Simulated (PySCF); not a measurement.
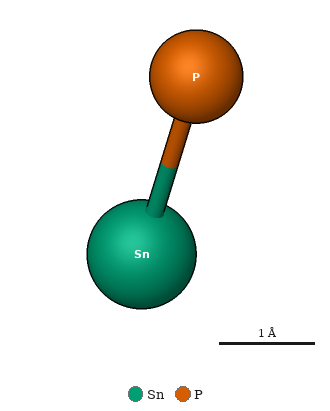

Figure 1. The structure as given in the input (ball-and-stick view, seen at an oblique angle). Sticks mark near contacts.

# SnP: geometry relaxation

- system: SnP, multiplicity 2
- method: UKS-camb3lyp/sbkjc, optimize (PySCF 2.14.0)

Input file
```python
from pyscf import gto, dft
from pyscf.geomopt.geometric_solver import optimize

mol = gto.M(
    atom='Sn 0 0 0; P 0 0 2.415',
    basis='sbkjc',
    ecp={'Sn': 'sbkjc', 'P': 'sbkjc'},
    charge=0,
    spin=1,
    verbose=4,
)
mf = dft.UKS(mol, xc='camb3lyp')
mf.kernel()
g = mf.nuc_grad_method()
g.grid_response = True
mol_eq = optimize(g.as_scanner(), maxsteps=30)
print('optimised geometry (angstrom)')
print(mol_eq.tostring('raw'))
print('orbital energies (hartree):', [e[max(0, n-3):n+3].round(4) for e, n in zip(mf.mo_energy, mol.nelec)])
```

Hardware: 1 CPU thread, shared host.

Run as:
```bash
OMP_NUM_THREADS=1 python input.py
```

Log
```
PySCF version 2.14.0

[INPUT] verbose = 4
[INPUT] num. atoms = 2
[INPUT] num. electrons = 9
[INPUT] charge = 0
[INPUT] spin (= nelec alpha-beta = 2S) = 1
[INPUT] symmetry False subgroup None
[INPUT] Mole.unit = angstrom
[INPUT] Symbol           X                Y                Z      unit          X                Y                Z       unit  Magmom
[INPUT]  1 Sn     0.000000000000   0.000000000000   0.000000000000 AA    0.000000000000   0.000000000000   0.000000000000 Bohr   0.0
[INPUT]  2 P      0.000000000000   0.000000000000   2.415000000000 AA    0.000000000000   0.000000000000   4.563688590825 Bohr   0.0

nuclear repulsion = 4.38241996621118
number of shells = 8
number of NR pGTOs = 36
number of NR cGTOs = 16
basis = sbkjc
ecp = {'Sn': 'sbkjc', 'P': 'sbkjc'}

******** <class 'pyscf.dft.uks.UKS'> ********
method = UKS
initial guess = minao
damping factor = 0
level_shift factor = 0
DIIS = <class 'pyscf.scf.diis.CDIIS'>
diis_start_cycle = 1
diis_space = 8
diis_damp = 0
SCF conv_tol = 1e-09
SCF conv_tol_grad = None
SCF max_cycles = 50
direct_scf = True
direct_scf_tol = 1e-13
number electrons alpha = 5  beta = 4
XC library pyscf.dft.libxc version 7.0.0
    S. Lehtola, C. Steigemann, M. J.T. Oliveira, and M. A.L. Marques.,  SoftwareX 7, 1–5 (2018)
XC functionals = camb3lyp
    T. Yanai, D. P. Tew, and N. C. Handy.,  Chem. Phys. Lett. 393, 51 (2004)
radial grids:
    Treutler-Ahlrichs [JCP 102, 346 (1995); DOI:10.1063/1.469408] (M4) radial grids

becke partition: Becke, JCP 88, 2547 (1988); DOI:10.1063/1.454033
pruning grids: <function nwchem_prune>
grids dens level: 3
symmetrized grids: False
atomic radii adjust function: <function treutler_atomic_radii_adjust>
small_rho_cutoff = 0
Set gradient conv threshold to 3.16228e-05
tot grids = 41144
init E= -9.30162944583105
  alpha nocc = 5  HOMO = -0.129700674081261  LUMO = -0.0251494721252346

WARN: beta  nocc = 4  HOMO -0.129700674081262 >= LUMO -0.129700674081261

WARN: HOMO -0.129700674081261 >= LUMO -0.129700674081261

cycle= 1 E= -9.81590375904631  delta_E= -0.514  |g|= 0.113  |ddm|= 1.63
  alpha nocc = 5  HOMO = -0.312620690152737  LUMO = -0.0733991075635974
  beta  nocc = 4  HOMO = -0.304881655395159  LUMO = -0.156779346738716
  HOMO = -0.304881655395  LUMO = -0.156779346739  gap/eV = 4.03007
cycle= 2 E= -9.8185219664965  delta_E= -0.00262  |g|= 0.116  |ddm|= 0.393
  alpha nocc = 5  HOMO = -0.278197645710489  LUMO = -0.0638114555932331
  beta  nocc = 4  HOMO = -0.270304362742526  LUMO = -0.129283725794743
  HOMO = -0.270304362743  LUMO = -0.129283725795  gap/eV = 3.83737
cycle= 3 E= -9.83229936300269  delta_E= -0.0138  |g|= 0.029  |ddm|= 0.231
  alpha nocc = 5  HOMO = -0.274513648491572  LUMO = -0.0552278968494226
  beta  nocc = 4  HOMO = -0.265326803705216  LUMO = -0.120952675010138
  HOMO = -0.265326803705  LUMO = -0.12095267501  gap/eV = 3.92862
cycle= 4 E= -9.83352023896352  delta_E= -0.00122  |g|= 0.00616  |ddm|= 0.0564
  alpha nocc = 5  HOMO = -0.274550589696527  LUMO = -0.0545523457887019
  beta  nocc = 4  HOMO = -0.264121631933386  LUMO = -0.120343640669572
  HOMO = -0.264121631933  LUMO = -0.12034364067  gap/eV = 3.91240
cycle= 5 E= -9.83376723359766  delta_E= -0.000247  |g|= 0.00366  |ddm|= 0.0308
  alpha nocc = 5  HOMO = -0.275462980156886  LUMO = -0.0546118915837507
  beta  nocc = 4  HOMO = -0.26266175442764  LUMO = -0.12045980220534
  HOMO = -0.262661754428  LUMO = -0.120459802205  gap/eV = 3.86951
cycle= 6 E= -9.83401777994279  delta_E= -0.000251  |g|= 0.00271  |ddm|= 0.047
  alpha nocc = 5  HOMO = -0.276596995641508  LUMO = -0.0544533367738512
  beta  nocc = 4  HOMO = -0.262008755182548  LUMO = -0.120394979482518
  HOMO = -0.262008755183  LUMO = -0.120394979483  gap/eV = 3.85351
cycle= 7 E= -9.83412799340448  delta_E= -0.00011  |g|= 0.00229  |ddm|= 0.0239
  alpha nocc = 5  HOMO = -0.282308920428939  LUMO = -0.0523749935548187
  beta  nocc = 4  HOMO = -0.260534605962717  LUMO = -0.120477919195922
  HOMO = -0.260534605963  LUMO = -0.120477919196  gap/eV = 3.81114
cycle= 8 E= -9.83445999484691  delta_E= -0.000332  |g|= 0.00159  |ddm|= 0.107
  alpha nocc = 5  HOMO = -0.284661183419344  LUMO = -0.0524829084504476
  beta  nocc = 4  HOMO = -0.258791465618269  LUMO = -0.120446333975918
  HOMO = -0.258791465618  LUMO = -0.120446333976  gap/eV = 3.76456
cycle= 9 E= -9.83449905420273  delta_E= -3.91e-05  |g|= 0.00019  |ddm|= 0.0438
  alpha nocc = 5  HOMO = -0.284396571305004  LUMO = -0.0524094109378063
  beta  nocc = 4  HOMO = -0.258917839846391  LUMO = -0.120462271548232
  HOMO = -0.258917839846  LUMO = -0.120462271548  gap/eV = 3.76757
cycle= 10 E= -9.8344991591729  delta_E= -1.05e-07  |g|= 2.66e-05  |ddm|= 0.00165
  alpha nocc = 5  HOMO = -0.284524400363903  LUMO = -0.0523793524333613
  beta  nocc = 4  HOMO = -0.258904848365881  LUMO = -0.120465015392891
  HOMO = -0.258904848366  LUMO = -0.120465015393  gap/eV = 3.76714
cycle= 11 E= -9.83449916978206  delta_E= -1.06e-08  |g|= 2.2e-05  |ddm|= 0.00132
  alpha nocc = 5  HOMO = -0.284461027456443  LUMO = -0.0524059325935824
  beta  nocc = 4  HOMO = -0.258901221557436  LUMO = -0.120464117947003
  HOMO = -0.258901221557  LUMO = -0.120464117947  gap/eV = 3.76707
cycle= 12 E= -9.83449917418305  delta_E= -4.4e-09  |g|= 9.32e-06  |ddm|= 0.000742
  alpha nocc = 5  HOMO = -0.284485842934489  LUMO = -0.0523913127292005
  beta  nocc = 4  HOMO = -0.258904910173873  LUMO = -0.120464031135808
  HOMO = -0.258904910174  LUMO = -0.120464031136  gap/eV = 3.76717
cycle= 13 E= -9.83449917548933  delta_E= -1.31e-09  |g|= 3.99e-06  |ddm|= 0.000324
  alpha nocc = 5  HOMO = -0.284478891030596  LUMO = -0.0523964568837586
  beta  nocc = 4  HOMO = -0.258902622721083  LUMO = -0.120464031054849
  HOMO = -0.258902622721  LUMO = -0.120464031055  gap/eV = 3.76711
cycle= 14 E= -9.83449917560205  delta_E= -1.13e-10  |g|= 1.07e-06  |ddm|= 8.89e-05
  alpha nocc = 5  HOMO = -0.284479114410206  LUMO = -0.0523956927712347
  beta  nocc = 4  HOMO = -0.258903257065301  LUMO = -0.120464013009139
  HOMO = -0.258903257065  LUMO = -0.120464013009  gap/eV = 3.76712
Extra cycle  E= -9.83449917560246  delta_E= -4.01e-13  |g|= 1.49e-06  |ddm|= 4.93e-06
converged SCF energy = -9.83449917560246  <S^2> = 0.85981272  2S+1 = 2.106953
Create scanner for <class 'pyscf.grad.uks.Gradients'>
Create scanner for <class 'pyscf.dft.uks.UKS'>
input.py

Current date and time:

#|     Arguments passed to driver run_optimizer():      |#
customengine              <pyscf.geomopt.geometric_solver.PySCFEngine object>
logIni                    [file]
maxiter                   30
----------------------------------------------------------
Custom engine selected.
Bonds will be generated from interatomic distances less than 1.20 times sum of covalent radii
6 internal coordinates being used (instead of 6 Cartesians)
Internal coordinate system (atoms numbered from 1):
Distance 1-2
Translation-X 1-2
Translation-Y 1-2
Translation-Z 1-2
Rotation-A 1-2
Rotation-B 1-2
Rotation-C 1-2
<class 'geometric.internal.Distance'> : 1
<class 'geometric.internal.TranslationX'> : 1
<class 'geometric.internal.TranslationY'> : 1
<class 'geometric.internal.TranslationZ'> : 1
<class 'geometric.internal.RotationA'> : 1
<class 'geometric.internal.RotationB'> : 1
<class 'geometric.internal.RotationC'> : 1
> ===== Optimization Info: ====
> Job type: Energy minimization
> Maximum number of optimization cycles: 30
> Initial / maximum trust radius (Angstrom): 0.100 / 0.300
> Convergence Criteria:
> Will converge when all 5 criteria are reached:
>  |Delta-E| < 1.00e-06
>  RMS-Grad  < 3.00e-04
>  Max-Grad  < 4.50e-04
>  RMS-Disp  < 1.20e-03
>  Max-Disp  < 1.80e-03
> === End Optimization Info ===

Geometry optimization cycle 1
Cartesian coordinates (Angstrom)
 Atom        New coordinates             dX        dY        dZ
  Sn   0.000000   0.000000   0.000000    0.000000  0.000000  0.000000
   P   0.000000   0.000000   2.415000    0.000000  0.000000  0.000000

WARN: Mole.unit (angstrom) is changed to Bohr

New geometry
   1 Sn     0.000000000000   0.000000000000   0.000000000000 AA    0.000000000000   0.000000000000   0.000000000000 Bohr
   2 P      0.000000000000   0.000000000000   2.415000000000 AA    0.000000000000   0.000000000000   4.563688590825 Bohr

******** <class 'pyscf.scf.hf.UKS_Scanner'> ********
method = UKS_Scanner
initial guess = minao
damping factor = 0
level_shift factor = 0
DIIS = <class 'pyscf.scf.diis.CDIIS'>
diis_start_cycle = 1
diis_space = 8
diis_damp = 0
SCF conv_tol = 1e-09
SCF conv_tol_grad = None
SCF max_cycles = 50
direct_scf = True
direct_scf_tol = 1e-13
number electrons alpha = 5  beta = 4
XC library pyscf.dft.libxc version 7.0.0
    S. Lehtola, C. Steigemann, M. J.T. Oliveira, and M. A.L. Marques.,  SoftwareX 7, 1–5 (2018)
XC functionals = camb3lyp
    T. Yanai, D. P. Tew, and N. C. Handy.,  Chem. Phys. Lett. 393, 51 (2004)
radial grids:
    Treutler-Ahlrichs [JCP 102, 346 (1995); DOI:10.1063/1.469408] (M4) radial grids

becke partition: Becke, JCP 88, 2547 (1988); DOI:10.1063/1.454033
pruning grids: <function nwchem_prune>
grids dens level: 3
symmetrized grids: False
atomic radii adjust function: <function treutler_atomic_radii_adjust>
small_rho_cutoff = 0
Set gradient conv threshold to 3.16228e-05
tot grids = 41144
init E= -9.83449917560246
  alpha nocc = 5  HOMO = -0.284479983396677  LUMO = -0.0523959232623673
  beta  nocc = 4  HOMO = -0.258903478742999  LUMO = -0.120464142962312
  HOMO = -0.258903478743  LUMO = -0.120464142962  gap/eV = 3.76713
cycle= 1 E= -9.834499175601  delta_E= 1.46e-12  |g|= 2.08e-06  |ddm|= 6.05e-06
  alpha nocc = 5  HOMO = -0.284478928614561  LUMO = -0.052395484714543
  beta  nocc = 4  HOMO = -0.258903093252681  LUMO = -0.120463932068625
  HOMO = -0.258903093253  LUMO = -0.120463932069  gap/eV = 3.76712
Extra cycle  E= -9.83449917559645  delta_E= 4.55e-12  |g|= 3.03e-06  |ddm|= 8.61e-06
converged SCF energy = -9.83449917559645  <S^2> = 0.85981548  2S+1 = 2.1069556

******** <class 'pyscf.grad.rhf.Gradients_Scanner'> for <class 'pyscf.scf.hf.UKS_Scanner'> ********
unit = Eh/Bohr
grid_response = True
--------------- UKS_Scanner gradients ---------------
         x                y                z
0 Sn    -0.0000000000     0.0000000000    -0.0003960823
1 P     0.0000000000    -0.0000000000     0.0003960823
----------------------------------------------
cycle 1: E = -9.8344991756  dE = -9.8345  norm(grad) = 0.000560145
Step    0 : Gradient = 3.961e-04/3.961e-04 (rms/max) Energy = -9.8344991756
Hessian Eigenvalues: 5.00000e-02 5.00000e-02 5.00000e-02 ... 5.00000e-02 5.00000e-02 1.11552e-01

Geometry optimization cycle 2
Cartesian coordinates (Angstrom)
 Atom        New coordinates             dX        dY        dZ
  Sn   0.000000  -0.000000   0.000939    0.000000 -0.000000  0.000939
   P  -0.000000   0.000000   2.414061   -0.000000  0.000000 -0.000939
New geometry
   1 Sn     0.000000000000  -0.000000000000   0.000939460768 AA    0.000000000000  -0.000000000000   0.001775323556 Bohr
   2 P     -0.000000000000   0.000000000000   2.414060539232 AA   -0.000000000000   0.000000000000   4.561913267269 Bohr

******** <class 'pyscf.scf.hf.UKS_Scanner'> ********
method = UKS_Scanner
initial guess = minao
damping factor = 0
level_shift factor = 0
DIIS = <class 'pyscf.scf.diis.CDIIS'>
diis_start_cycle = 1
diis_space = 8
diis_damp = 0
SCF conv_tol = 1e-09
SCF conv_tol_grad = None
SCF max_cycles = 50
direct_scf = True
direct_scf_tol = 1e-13
number electrons alpha = 5  beta = 4
XC library pyscf.dft.libxc version 7.0.0
    S. Lehtola, C. Steigemann, M. J.T. Oliveira, and M. A.L. Marques.,  SoftwareX 7, 1–5 (2018)
XC functionals = camb3lyp
    T. Yanai, D. P. Tew, and N. C. Handy.,  Chem. Phys. Lett. 393, 51 (2004)
radial grids:
    Treutler-Ahlrichs [JCP 102, 346 (1995); DOI:10.1063/1.469408] (M4) radial grids

becke partition: Becke, JCP 88, 2547 (1988); DOI:10.1063/1.454033
pruning grids: <function nwchem_prune>
grids dens level: 3
symmetrized grids: False
atomic radii adjust function: <function treutler_atomic_radii_adjust>
small_rho_cutoff = 0
Set gradient conv threshold to 3.16228e-05
tot grids = 41144
init E= -9.8349254094665
  alpha nocc = 5  HOMO = -0.284421944475831  LUMO = -0.0521123197466575
  beta  nocc = 4  HOMO = -0.258875612043462  LUMO = -0.120355702627702
  HOMO = -0.258875612043  LUMO = -0.120355702628  gap/eV = 3.76932
cycle= 1 E= -9.83449964708509  delta_E= 0.000426  |g|= 0.000247  |ddm|= 0.00144
  alpha nocc = 5  HOMO = -0.284692348595427  LUMO = -0.0523427276783389
  beta  nocc = 4  HOMO = -0.259097342692313  LUMO = -0.120602970144842
  HOMO = -0.259097342692  LUMO = -0.120602970145  gap/eV = 3.76862
cycle= 2 E= -9.83449967394992  delta_E= -2.69e-08  |g|= 0.000271  |ddm|= 0.000973
  alpha nocc = 5  HOMO = -0.284603011747926  LUMO = -0.0523081776250289
  beta  nocc = 4  HOMO = -0.259060903754226  LUMO = -0.12057354146238
  HOMO = -0.259060903754  LUMO = -0.120573541462  gap/eV = 3.76843
cycle= 3 E= -9.83449976052271  delta_E= -8.66e-08  |g|= 6.37e-05  |ddm|= 0.000507
  alpha nocc = 5  HOMO = -0.284586576610922  LUMO = -0.0523035980319941
  beta  nocc = 4  HOMO = -0.259050980778966  LUMO = -0.120558538593727
  HOMO = -0.259050980779  LUMO = -0.120558538594  gap/eV = 3.76857
cycle= 4 E= -9.83449978184788  delta_E= -2.13e-08  |g|= 4.75e-05  |ddm|= 0.000229
  alpha nocc = 5  HOMO = -0.284547612577485  LUMO = -0.0523190356634234
  beta  nocc = 4  HOMO = -0.259062005953601  LUMO = -0.120559203214764
  HOMO = -0.259062005954  LUMO = -0.120559203215  gap/eV = 3.76885
cycle= 5 E= -9.83449983417819  delta_E= -5.23e-08  |g|= 3.14e-05  |ddm|= 0.000707
  alpha nocc = 5  HOMO = -0.284487627889051  LUMO = -0.0523412647933449
  beta  nocc = 4  HOMO = -0.259077579940953  LUMO = -0.120558341624253
  HOMO = -0.259077579941  LUMO = -0.120558341624  gap/eV = 3.76930
cycle= 6 E= -9.83449987475797  delta_E= -4.06e-08  |g|= 1.3e-05  |ddm|= 0.0011
  alpha nocc = 5  HOMO = -0.284467415802262  LUMO = -0.0523485193743884
  beta  nocc = 4  HOMO = -0.259082326742515  LUMO = -0.120558909035903
  HOMO = -0.259082326743  LUMO = -0.120558909036  gap/eV = 3.76941
cycle= 7 E= -9.83449987813969  delta_E= -3.38e-09  |g|= 3.31e-06  |ddm|= 0.00033
  alpha nocc = 5  HOMO = -0.28446303269451  LUMO = -0.0523489597265365
  beta  nocc = 4  HOMO = -0.259082843277461  LUMO = -0.120558484924979
  HOMO = -0.259082843277  LUMO = -0.120558484925  gap/eV = 3.76944
cycle= 8 E= -9.83449987829419  delta_E= -1.55e-10  |g|= 8.43e-07  |ddm|= 6.05e-05
  alpha nocc = 5  HOMO = -0.284463152561727  LUMO = -0.0523490828816291
  beta  nocc = 4  HOMO = -0.259082885258365  LUMO = -0.120558536553832
  HOMO = -0.259082885258  LUMO = -0.120558536554  gap/eV = 3.76944
Extra cycle  E= -9.83449987829681  delta_E= -2.62e-12  |g|= 6.06e-07  |ddm|= 3.87e-06
converged SCF energy = -9.83449987829681  <S^2> = 0.85727134  2S+1 = 2.1045392

******** <class 'pyscf.grad.rhf.Gradients_Scanner'> for <class 'pyscf.scf.hf.UKS_Scanner'> ********
unit = Eh/Bohr
grid_response = True
--------------- UKS_Scanner gradients ---------------
         x                y                z
0 Sn     0.0000000000    -0.0000000000     0.0000001462
1 P    -0.0000000000     0.0000000000    -0.0000001462
----------------------------------------------
cycle 2: E = -9.8344998783  dE = -7.027e-07  norm(grad) = 2.06826e-07
```

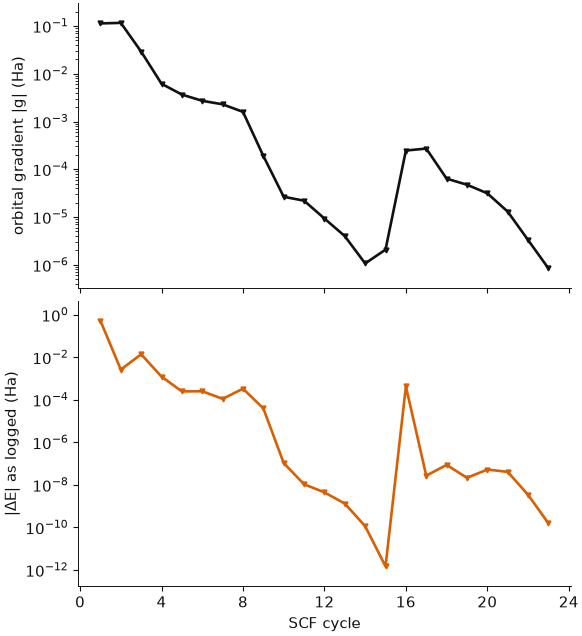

Figure 2. Convergence of the self-consistent field: orbital gradient |g| and size of the energy change against the SCF cycle. All cycles printed in the log are drawn one after another.

```
Step    1 : Displace = 9.395e-04/9.395e-04 (rms/max) Trust = 1.000e-01 (=) Grad = 1.462e-07/1.462e-07 (rms/max) E (change) = -9.8344998783 (-7.027e-07) Quality = 0.999
Hessian Eigenvalues: 5.00000e-02 5.00000e-02 5.00000e-02 ... 5.00000e-02 5.00000e-02 1.11552e-01
Converged! =D

    #| If this code has benefited your research, please support us by citing: |#
    #| Wang, L.-P.; Song, C.C. (2016) "Geometry optimization made simple with |#
    #| translation and rotation coordinates", J. Chem, Phys. 144, 214108.     |#
    #|                                     |#
optimised geometry (angstrom)
Sn          0.00000000       -0.00000000        0.00093946
P          -0.00000000        0.00000000        2.41406054
orbital energies (hartree): [array([-0.3061, -0.2871, -0.2845, -0.0716, -0.0554,  0.0329]), array([-0.4636, -0.2769, -0.2589, -0.1205, -0.0524, -0.0284])]
```

Results in brief

- outcome: converged
- SCF energy at the first geometry: −9.834499 hartree
- ⟨S²⟩: 0.860
- wall time: 6.7 s

Remarks

⟨S²⟩ is 0.86 against 0.75 for a pure state: the solution is spin-contaminated.

Hardware used: one thread of Arm Neoverse N1. The machine was shared with other jobs.
